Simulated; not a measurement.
# Optical response of ZnO

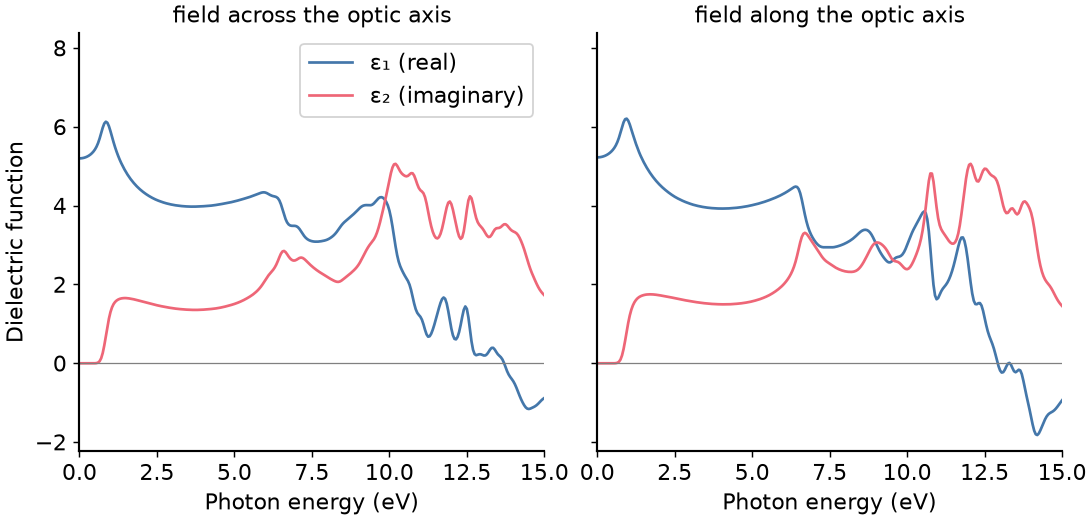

Zincite (ZnO), hexagonal, space group P6₃mc (No. 186), a = 3.249 Å and c = 5.206 Å. The run used PBE, from independent transitions between the bands, on a mesh of 6 × 6 × 3 k-points, with Gaussian lines of 0.25 eV full width.

With the ions held still, the dielectric constant at zero frequency is 5.20 with the field across the optic axis; its root, 2.28, is the refractive index between the lattice vibrations and the gap. ε₂ is largest at 10.2 eV, where it reaches 5.06, with further clear peaks at 11.9, 12.6 and 13.7 eV. ε₁ turns negative at 13.7 eV. With the field along the optic axis, ε₁ starts from 5.23 (an index of 2.29). ε₂ is largest at 12.1 eV (5.06) and almost as large at 10.8 eV, with further clear peaks at 12.5 and 13.8 eV. The smallest vertical gap on the mesh is 0.80 eV.

Weak waves in the curves can still stem from the k-mesh. The attraction between electron and hole is left out; it would move strength to lower energies. Local fields are left out too. The gap of PBE is as a rule too small: direct transitions that show just above it here may need more energy in the real crystal.

Values given without a source come from calculations.

Cost of the run (SCF and optical response, PBE, ZnO, 4 atoms, k-mesh 8×8×5, cutoff 420 eV, dense mesh 6×6×3): 12 s of wall time on 4 threads of Arm Neoverse V1, shared host.
